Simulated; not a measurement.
**Single-point calculation, with input and output: TlCu₂S₂**

System: TlCu₂S₂ (I4/mmm, 5 atoms in the cell).
Method: DFT PBE, scalar-relativistic, plane waves, PAW, spin-polarised.

The structure derives from an entry of the Crystallography Open Database. Figures and captions count atoms from 1; the log counts them from 0 in places.

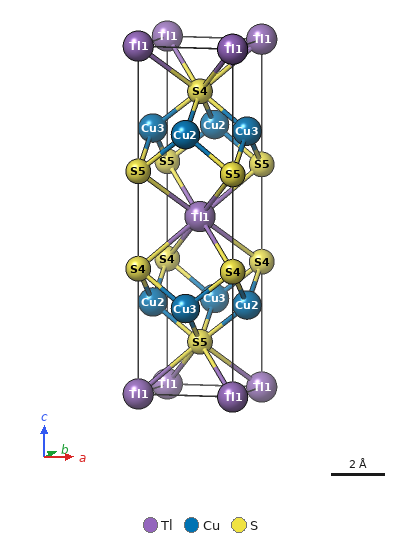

The input geometry (ball-and-stick view of the cell 2 times as large as that of the calculation, set on its symmetry axes, seen at an oblique angle; atoms are numbered from 1 in the order of the input). An atom can appear more than once, as a periodic image. Near neighbours in the periodic cell (some may lie outside the picture): Tl has 8 S at 3.26 Å; Cu has 4 S at 2.39 Å; S has 4 Cu at 2.39 Å and 4 Tl at 3.26 Å.

### Input file
```yaml
crystal:
  lattice:
    - [0.0, -3.7771, 0.0]
    - [3.7771, 0.0, 0.0]
    - [-1.88855, 1.88855, 6.68955]
  atoms:
    - { symbol: Tl, position: [0.0, 0.0, 0.0] }
    - { symbol: Cu, position: [0.75, 0.25, 0.5], spin: 1.0 }
    - { symbol: Cu, position: [0.25, 0.75, 0.5], spin: 1.0 }
    - { symbol: S, position: [0.36, 0.36, 0.72] }
    - { symbol: S, position: [0.64, 0.64, 0.28] }
magnetization:
  spin_polarized: true
basis:
  ecutwfc: 420
  fft_grid_basis: typed
kpoints:
  mp_grid: { grid: [8, 8, 8] }
hamiltonian:
  xc: pbe
  pseudopotentials: { kind: paw }
scf:
  occupations: { method: gaussian, width: 0.05 }
output:
  forces: true
  stress: true
  eigenvalues: true
  bader: true
  write_density: true
  volumetric_format: npy
  populations: true
  elf: true
```

Machine: 2 threads of Arm Neoverse N1, 98 GiB of memory available, shared host.

Launch command:
```bash
dft run input.yaml --threads 2 --pin off --max-ram 4096MiB --backend cpu --events-out ev --progress --plain --runs-dir out
```

### Log
```
Engine: dft, aarch64-unknown-linux-gnu
Pseudopotentials: kind: paw
Pseudopotential: Tl, paw, valence charge 13, recommended cutoff 420 eV (normal), Tl.paw
Pseudopotential: Cu, paw, valence charge 19, recommended cutoff 420 eV (normal), Cu.paw
Pseudopotential: S, paw, valence charge 6, recommended cutoff 420 eV (normal), S.paw
Functional definition: PBE
  parameter kappa = 0.804
  parameter beta = 0.06672455060314922
  exchange = pbe_x(kappa = kappa, mu = beta*pi^2/3)
  correlation = pbe_c(beta = beta)
Crystal: 5 atoms, lattice volume = 95.436 Å³
Basis set: ecut = 420 eV, 1827 PW (Γ), exchange–correlation on 54×54×100 points (8 copies of the dense FFT grid, shifted against one another)
Bands: 39, of which v1, the nominal top of the filled ones, is band 32 counted from 1 (31 counted from 0)
Symmetry: 16 space group operations
Space group: I4/mmm (ITA 139), of the structure as read, at distance tolerance 4.6e-5 Å
Magnetic group: BNS 139.531 (UNI 1191), of the structure as read, at distance tolerance 4.6e-5 Å
k-points: 59 of 512
Non-local potential: Tl, projectors of the file, l = 0: 2, l = 1: 2, l = 2: 2, l = 3: 1
Non-local potential: Cu, projectors of the file, l = 0: 3, l = 1: 2, l = 2: 3, l = 3: 1
Non-local potential: S, projectors of the file, l = 0: 2, l = 1: 2, l = 2: 2
PAW form: soft (Blöchl's): semilocal exchange-correlation on the pseudo side does not see the compensation charge
PAW one-centre angular grid: Tl, 590 points (default); XC on 64 Gauss nodes
PAW one-centre angular grid: Cu, 590 points (default); XC on 64 Gauss nodes
PAW one-centre angular grid: S, 110 points (default); XC on 64 Gauss nodes
Initial density: superposition of atomic densities (chi_scale 0.1, normalization cell, long waves kept (reshape's long-wave potential 0.21 eV rms))
Starting moments: Σ|m| = 2 μB on 2 of 5 sites
Initial wavefunctions: pseudopotential atomic-orbital guess
Functional: x = pbe(κ = 0.804, μ = 0.2195149727645171), c = pbe(β = 0.06672455060314922)
SCF iter   1: F=—  HF=-26502.905428 eV  |F-HF|=—  |Δ(HF+E_count)|=         —  Δρ=1.15e-1 (↑1.15e-1 ↓7.66e-2)  dr2=3.79e1  dr2_m=3.66e-1  M=1.160 μB ∫|m|=1.549 μB  β_m=0.30  ethr=3.10e-3  ⟨swp⟩=6.6  Hψ=17662  notcnv=0
preconditioner: auto → Kerker (q_TF=auto, 2.546 Å⁻¹)  [metal: Δε(μ)=0.012 eV  Ē_g=9.634 eV  σ=0.050 eV  W_gap=0.13  n_scr=32 (ndim 8)  ℏωp=26.1 eV  f_vac=0.000  D(μ)=4.80/eV (n_scr^D=50)]
spin=Collinear: Kerker preconditioning applied to the charge; magnetization (m = ρ↑ − ρ↓) channel mixes plain (no charge-response kernel on spin).
SCF iter   2: F=—  HF=-26500.908288 eV  |F-HF|=—  |Δ(HF+E_count)|=    2.00e0  Δρ=7.89e-2 (↑2.69e-2 ↓7.89e-2)  dr2=2.03e0  dr2_m=2.10e0  M=0.593 μB ∫|m|=0.664 μB  β_m=0.30  ethr=3.10e-3  ⟨swp⟩=3.1  Hψ=11776  notcnv=0  defer=183
SCF iter   3: F=—  HF=-26500.060340 eV  |F-HF|=—  |Δ(HF+E_count)|=   8.48e-1  Δρ=3.86e-2 (↑3.86e-2 ↓2.24e-2)  dr2=1.70e0  dr2_m=7.31e-1  M=0.714 μB ∫|m|=0.798 μB  β_m=0.30  ethr=3.10e-3  ⟨swp⟩=2.0  Hψ=9252  notcnv=0  defer=200
SCF iter   4: F=—  HF=-26499.774858 eV  |F-HF|=—  |Δ(HF+E_count)|=   2.85e-1  Δρ=2.99e-2 (↑2.99e-2 ↓1.97e-2)  dr2=3.20e-1  dr2_m=5.32e-1  M=0.626 μB ∫|m|=0.696 μB  β_m=0.30  ethr=2.70e-3  ⟨swp⟩=3.0  Hψ=8738  notcnv=0  defer=193
SCF iter   5: F=—  HF=-26499.772121 eV  |F-HF|=—  |Δ(HF+E_count)|=   2.74e-3  Δρ=2.34e-2 (↑1.92e-2 ↓2.34e-2)  dr2=7.50e-2  dr2_m=3.90e-1  M=0.530 μB ∫|m|=0.592 μB  β_m=0.30  ethr=5.08e-4  ⟨swp⟩=2.0  Hψ=5659  notcnv=0  defer=193
Mixer restart at iter 5: flushing history
spin-set hold released at iteration 5 (site moments contracting): the magnetisation degrees of freedom join the quasi-Newton model from the next iteration; the mixer history was flushed
SCF iter   6: F=—  HF=-26499.799808 eV  |F-HF|=—  |Δ(HF+E_count)|=   2.77e-2  Δρ=2.19e-2 (↑1.28e-2 ↓2.19e-2)  dr2=8.22e-2  dr2_m=2.58e-1  M=0.456 μB ∫|m|=0.514 μB  β_m=0.61  ethr=1.19e-4  ⟨swp⟩=1.7  Hψ=6426  notcnv=0  defer=197
SCF iter   7: F=—  HF=-26499.992261 eV  |F-HF|=—  |Δ(HF+E_count)|=   1.92e-1  Δρ=1.93e-2 (↑1.93e-2 ↓1.54e-2)  dr2=7.59e-1  dr2_m=4.23e-3  M=0.257 μB ∫|m|=0.292 μB  β_m=0.46  ethr=1.19e-4  ⟨swp⟩=2.9  Hψ=9273  notcnv=0  defer=197
SCF iter   8: F=—  HF=-26499.830203 eV  |F-HF|=—  |Δ(HF+E_count)|=   1.62e-1  Δρ=2.23e-3 (↑2.23e-3 ↓1.72e-3)  dr2=7.05e-3  dr2_m=2.02e-3  M=0.133 μB ∫|m|=0.167 μB  β_m=0.73  ethr=1.19e-4  ⟨swp⟩=2.2  Hψ=9976  notcnv=0  defer=201
SCF iter   9: F=—  HF=-26499.836148 eV  |F-HF|=—  |Δ(HF+E_count)|=   5.94e-3  Δρ=2.67e-3 (↑2.67e-3 ↓1.27e-3)  dr2=1.03e-2  dr2_m=1.06e-3  M=0.074 μB ∫|m|=0.095 μB  β_m=0.73  ethr=1.12e-5  ⟨swp⟩=2.0  Hψ=6300  notcnv=0  defer=201
SCF iter  10: F=—  HF=-26499.836494 eV  |F-HF|=—  |Δ(HF+E_count)|=   3.46e-4  Δρ=8.76e-4 (↑5.59e-4 ↓8.76e-4)  dr2=1.91e-3  dr2_m=3.16e-5  M=-0.006 μB ∫|m|=0.006 μB  β_m=0.71  ethr=1.12e-5  ⟨swp⟩=2.0  Hψ=6377  notcnv=0  defer=201
SCF iter  11: F=—  HF=-26499.836415 eV  |F-HF|=—  |Δ(HF+E_count)|=   7.88e-5  Δρ=1.28e-4 (↑1.28e-4 ↓1.04e-4)  dr2=9.14e-5  dr2_m=5.01e-6  M=0.004 μB ∫|m|=0.007 μB  β_m=0.86  ethr=3.03e-6  ⟨swp⟩=2.0  Hψ=5787  notcnv=0  defer=201
SCF iter  12: F=—  HF=-26499.836431 eV  |F-HF|=—  |Δ(HF+E_count)|=   1.54e-5  Δρ=4.27e-5 (↑3.16e-5 ↓4.27e-5)  dr2=1.72e-5  dr2_m=9.40e-8  M=-0.000 μB ∫|m|=0.000 μB  β_m=0.87  ethr=1.45e-7  ⟨swp⟩=2.0  Hψ=6640  notcnv=0  defer=201
SCF iter  13: F=—  HF=-26499.836429 eV  |F-HF|=—  |Δ(HF+E_count)|=   1.14e-6  Δρ=4.62e-5 (↑2.55e-5 ↓4.62e-5)  dr2=4.78e-6  dr2_m=4.21e-7  M=-0.001 μB ∫|m|=0.002 μB  β_m=0.93  ethr=2.73e-8  ⟨swp⟩=2.0  Hψ=5860  notcnv=0  defer=201
SCF iter  14: F=—  HF=-26499.836430 eV  |F-HF|=—  |Δ(HF+E_count)|=   1.97e-7  Δρ=9.07e-6 (↑4.47e-6 ↓9.07e-6)  dr2=7.17e-8  dr2_m=3.47e-8  M=-0.000 μB ∫|m|=0.000 μB  β_m=0.97  ethr=1.59e-10  ⟨swp⟩=9.0  Hψ=21789  notcnv=0
SCF iter  15: F=—  HF=-26499.836430 eV  |F-HF|=—  |Δ(HF+E_count)|=   2.04e-8  Δρ=9.67e-7 (↑9.67e-7 ↓8.36e-7)  dr2=1.73e-9  dr2_m=4.33e-10  M=-0.000 μB ∫|m|=0.000 μB  β_m=0.98  ethr=1.14e-10  ⟨swp⟩=3.7  Hψ=12286  notcnv=0
SCF iter  16: F=-26499.836430 eV  HF=-26499.836430 eV  |F-HF|=1.49e-10  |Δ(HF+E_count)|=   1.56e-9  Δρ=2.43e-7 (↑2.43e-7 ↓2.42e-7)  dr2=2.58e-10  dr2_m=2.27e-12  M=-0.000 μB ∫|m|=0.000 μB  ethr=2.75e-12  ⟨swp⟩=3.1  Hψ=9937  notcnv=0
SCF 1 converged in 16 iterations: F = -26499.836430 eV  dr2 = 2.58e-10
  greatest PAW one-centre occupation: 1.000 electrons in one spin orbital (limit 2), on the Cu atom at site 2 (counted from 0), in its partial waves of l = 0
```

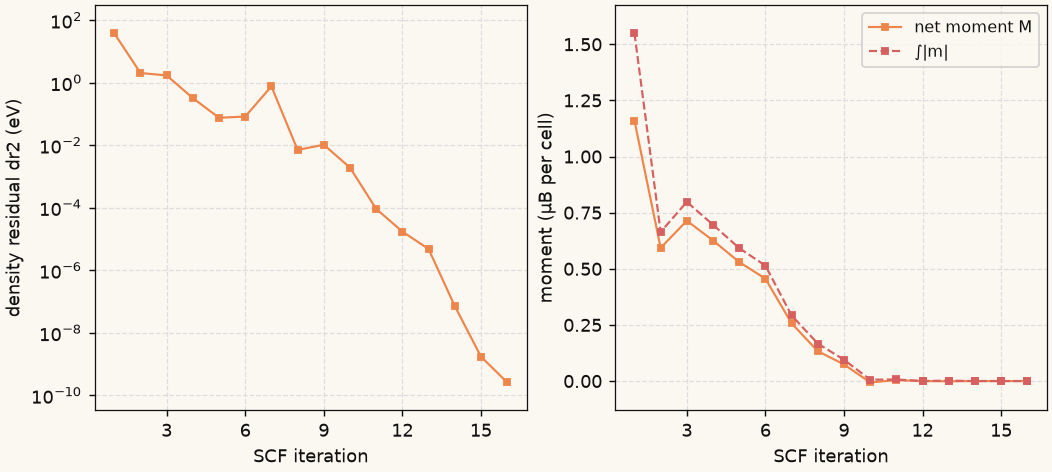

Convergence of the self-consistent field: density residual dr2 and magnetic moment against the SCF iteration. The residual comes down, with one marked jump up, by a factor of about 9, at step 7. The net moment goes from 1.2 to 0.0 μB per cell, and ∫|m| falls to zero.

```
WARN: the starting moments were not kept: the SCF closed with an absolute magnetisation of 3.5e-6 μB, where they sum to 2 μB in size (2 sites). That is at most 0.1 of that sum. Measured as dr2_m measures the in/out step, that magnetisation stands 3.3e-12 eV from none, at or under the dr2_threshold of 1.0e-7 eV: it is no larger than a step whose dr2_m would equal this threshold. The system may hold no moment; this SCF shows only that its start led to no more than that. To try another start: raise the starting moments (crystal.atoms[].spin, magnetization.per_species, magnetization.initial_magnetization, or on a non-collinear deck that types none of these the spinor_matrix: blocks that start its atoms; where the total moment is fixed, keep their sum and leave initial_magnetization as it is; typed ones take the place of any that the run laid by itself, positive ones on a crystal's lanthanoids without a Hubbard term where scf.initial_density.shell_occupations: [] is typed) or, if the notice of its spin-set hold's release reads "site moments contracting" or "site moments show no strong build", lengthen the hold (scf.mixing.spin_hold: { on: { confirm: 4 } }). Each may lead to a state that holds a moment. A second SCF, from the converged charge density, with the starting moments and any scf.initial_density.shell_occupations laid on it anew, would have followed, and was not run: the deck does not ask for one (magnetization.retry_lost_moments is false, the default). To let it run, set magnetization.retry_lost_moments: true and run the deck again, where that key's refused combinations let it; where memory then withholds it, that run's warning says so.
SCF converged after 16 iterations
Magnetization: -0.0000 μB (31.5000 up, 31.5000 down)
Absolute magnetization: 0.0000 μB (∫|ρ↑−ρ↓|, with the PAW one-centre terms)
Spin contamination: 0.0000 ħ² per cell (⟨S²⟩ above its minimum at these occupations)
Per-site moments (μB) at R_I (Å): [(-4.906098861024644e-8, 1.3456385057011715), (-4.843855590688206e-7, 0.9876360393001081), (-4.843855593553157e-7, 0.9876360393001081), (-5.872066721188814e-7, 0.9876360393001081), (-5.87206672519595e-7, 0.9876360393001081)]
Free energy (F): -26499.836430 eV
Harris-Foulkes:  -26499.836430 eV  (|F-HF|=1.49e-10)
Internal energy: -26499.832302 eV  (E = F + TS)
E sigma→0 (E₀):  -26499.834366 eV
Entropy (-TS):   -0.004128 eV (-0.826 meV/atom)
Fermi energy:    9.411407 eV
--- Per-component energies (eV) ---
  E_band       = -939.232919
  E_kinetic    = 1142.832537
  E_local      = -13836.171990  (includes V_loc(G=0)·N_el)
  E_nonlocal   = 1164.704700
  E_hartree    = 6166.435072
  E_xc         = -602.291330
  E_vxc        = -545.558806  (∫ρ·V_xc dr)
  E_paw        = -14696.668485  (= ΣΔE_a)
  E_vpaw       = -1197.910206  (= ΣTr[D̂ρ^β])
  E_aug_tail   = 0.000658  (compensation charges beyond the density's cutoff)
  E_ewald      = -5838.673465
  E_smearing   = -0.004128  (= −TS)
  E_closure    = -0.000000  (closes the sum)
  Σ components = -26499.836430   (vs F -26499.836430, Δ=0.00e0)
--- Forces (eV/Å), atoms counted from 1 ---
  atom   1  Tl     0.00000000     0.00000000     0.00000000
  atom   2  Cu     0.00000000     0.00000000     0.00000000
  atom   3  Cu     0.00000000     0.00000000     0.00000000
  atom   4  S      0.00000000     0.00000000    -0.74567982
  atom   5  S      0.00000000     0.00000000     0.74567982
  max |Σ_I F_I| component: 1.48e-31 eV/Å
--- Stress (GPa, compression-positive) ---
       -0.449993       0.000000       0.000000
        0.000000      -0.449993       0.000000
        0.000000       0.000000      -0.519361
  P = ⅓ Tr σ = -0.4731 GPa (-4.731 kbar)
--- Band table (eV; the first three rows and the last of 118) ---
  k-point 0 ↑: bands = ["-102.6583", "-102.6535", "-60.0903", "-60.0845", "-60.0358", "-60.0358", "-60.0048", "-60.0048", "-4.2151", "-3.2553", "-1.5665", "-1.4569", "-1.3408", "-1.3408", "-1.2932", "2.4738", "5.0479", "5.4088", "5.4088", "5.7126", "6.2452", "6.3223", "6.3223", "7.3311", "7.5011", "7.8003", "8.1344", "8.1344", "8.2251", "9.1485", "9.4232", "9.4232", "11.7291", "13.7343", "14.0083", "14.8157", "15.6143", "15.6143", "16.2243"]
  k-point 1 ↑: bands = ["-102.6583", "-102.6535", "-60.0903", "-60.0845", "-60.0358", "-60.0358", "-60.0048", "-60.0048", "-4.1937", "-3.2891", "-1.5665", "-1.4555", "-1.3408", "-1.3408", "-1.2932", "2.5281", "4.9064", "5.4199", "5.4199", "5.8374", "6.2451", "6.3050", "6.3050", "7.3313", "7.5065", "7.8003", "8.1123", "8.1123", "8.2251", "9.1417", "9.4763", "9.4763", "11.5769", "13.8696", "13.9883", "14.8602", "15.2501", "15.2501", "16.5478"]
  k-point 2 ↑: bands = ["-102.6583", "-102.6535", "-60.0903", "-60.0845", "-60.0358", "-60.0358", "-60.0048", "-60.0048", "-4.1351", "-3.3771", "-1.5666", "-1.4525", "-1.3409", "-1.3409", "-1.2932", "2.6713", "4.6398", "5.4485", "5.4485", "6.0530", "6.2451", "6.2614", "6.2614", "7.3319", "7.5166", "7.8003", "8.0652", "8.0652", "8.2251", "9.1339", "9.6009", "9.6009", "11.2677", "13.9464", "14.0504", "14.7848", "14.7848", "14.9645", "16.2473"]
  k-point 58 ↓: bands = ["-102.6559", "-102.6559", "-60.0874", "-60.0874", "-60.0390", "-60.0390", "-60.0022", "-60.0022", "-3.1419", "-2.9120", "-1.4489", "-1.4489", "-1.3357", "-1.3049", "-1.2058", "3.9603", "3.9603", "5.3483", "5.5988", "5.5988", "5.8516", "6.3165", "6.6655", "6.6655", "6.9440", "7.4321", "7.5134", "7.5135", "7.5138", "7.5138", "8.3916", "8.3916", "11.4191", "11.4191", "11.8551", "14.6161", "15.5728", "15.5728", "15.7341"]
--- Löwdin populations: 5 sites ---
  site symbol       q [e]    m [muB]
     0     Tl     12.8562    -0.0000
     1     Cu     18.3501    -0.0000
     2     Cu     18.3501    -0.0000
     3      S      6.5274    -0.0000
     4      S      6.5274    -0.0000
  spilling = 0.006172 (of n_electrons = 63.000000)
--- Bader charges: 5 sites ---
  site symbol  charge [e]  shift [e]    m [muB]
     0     Tl      0.6200     0.0000     0.0000
     1     Cu      0.4741     0.0021     0.0000
     2     Cu      0.4741     0.0021     0.0000
     3      S     -0.7841     0.0021     0.0000
     4      S     -0.7841     0.0021     0.0000
  estimated error of the sums over rays = 3.8e-4 e
```

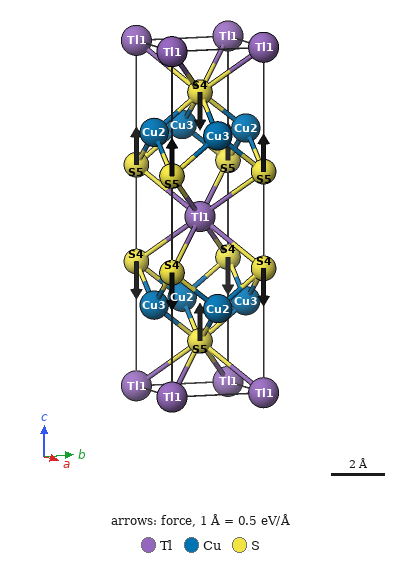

Forces on the atoms as black arrows (ball-and-stick view of the cell 2 times as large as that of the calculation, set on its symmetry axes, seen slightly off an axis; atoms are numbered from 1 in the order of the input). The largest act on S4, S5 (0.75 eV/Å). The geometry is not a stationary point of this energy.

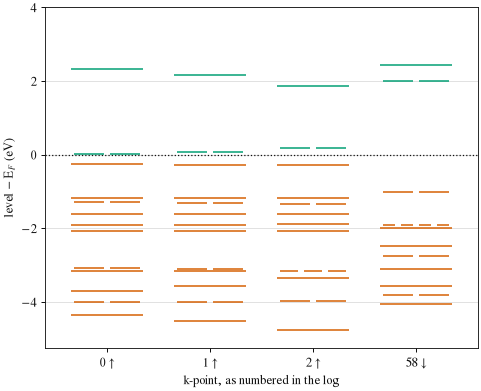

Kohn–Sham levels near the Fermi level (dotted) at the few k-points that the log prints; levels within 0.02 eV of each other stand side by side. The system is metallic on the full mesh.

### Key numbers

```tsv
quantity	value
outcome	converged
space group (tolerance 0.01 Å)	I4/mmm (139)
electrons treated	63
free energy	−26499.8364 eV
Fermi energy	9.411 eV
gap on the k-point mesh	none (metallic)
net moment of the cell	0.00 μB
integrated absolute moment	0.00 μB
pressure	−0.47 GPa
largest force (length of the vector)	0.746 eV/Å
wall time	74 s (CPU time 2.4 min)
peak memory	0.58 GiB
```

### Remarks

The program warns: some starting moments were not kept. Spin–orbit coupling is left out, which matters for Tl.
